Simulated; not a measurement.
# How the lattice of LuBi takes up heat

LuBi, cubic, space group Fm3̄m (No. 225), a = 6.132 Å. The phonons behind the curve were computed with PBEsol by linear response on a 4 × 4 × 4 mesh of wavevectors, at the computed lattice constants.

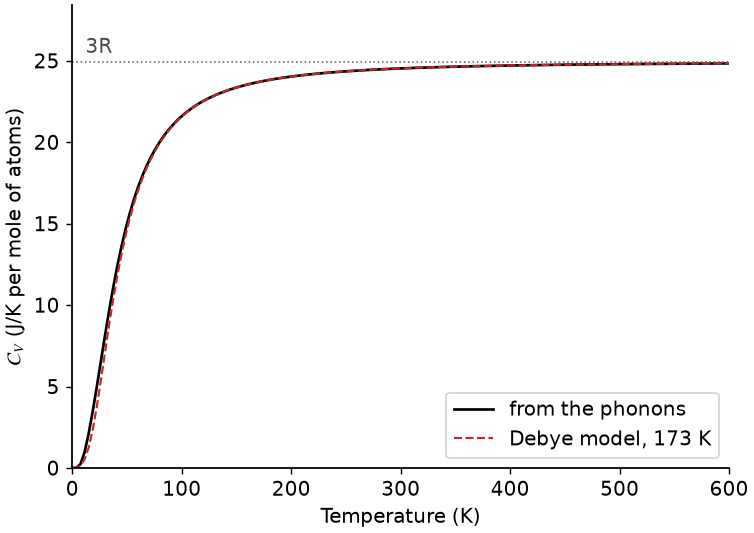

At 300 K the heat capacity is 24.5 J/K per mole of atoms, 98 % of the classical 3R = 24.9. It passes half of the classical value at 41 K. The highest phonon frequency is 129 cm⁻¹, which corresponds to 186 K: far below that temperature the stiffest modes are hardly excited. The dashed line is a Debye model with 173 K, taken from the second moment of the spectrum. It departs most near 22 K, where it is 1.2 J/K lower than the sum over the computed modes. All of this is harmonic, at constant volume.

The structure is taken as given: this run doesn't tell whether it is the form that the compound takes at room conditions.

Run time: 11 min on 8 threads of Arm Neoverse V2, shared host (DFPT phonons, PBEsol, LuBi, 2 atoms, k-mesh 16×16×16, cutoff 420 eV, q-mesh 4×4×4).
